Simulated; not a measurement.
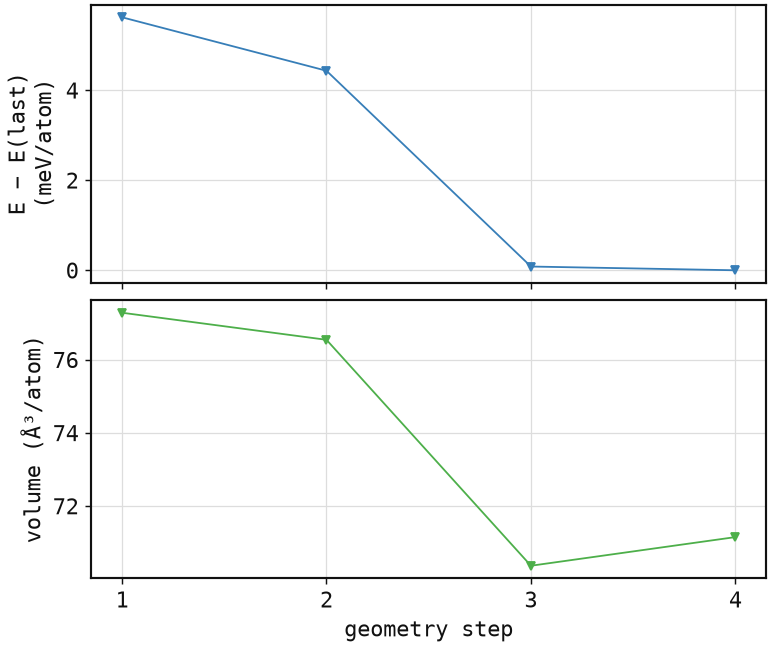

History of a geometry optimisation. Atoms and cell relax. A closing SCF on a freshly chosen basis isn't drawn.

The run: K (P6_3/mmc, 4 atoms in the cell), by DFT PBEsol, scalar-relativistic, plane waves, PAW; cutoff 420 eV, 12×12×4 k-mesh, Gaussian smearing of 0.1 eV.

How did the optimisation end?

The optimisation met its thresholds at geometry 4, counting the start as the first. The energy fell by about 5.6 meV/atom from the first step to the last. All forces vanish by symmetry, so only the cell moves.

Was the starting cell too large or too small?

The volume shrinks from 77.3 to 71.2 Å³ per atom (−8 %), overshooting to 70.4 at step 3. The start was expanded.

Time and hardware: the PBEsol cell relaxation behind this (4 atoms in its input) needed 1.8 min of wall time on one thread (processor not recorded). The program was a development build.
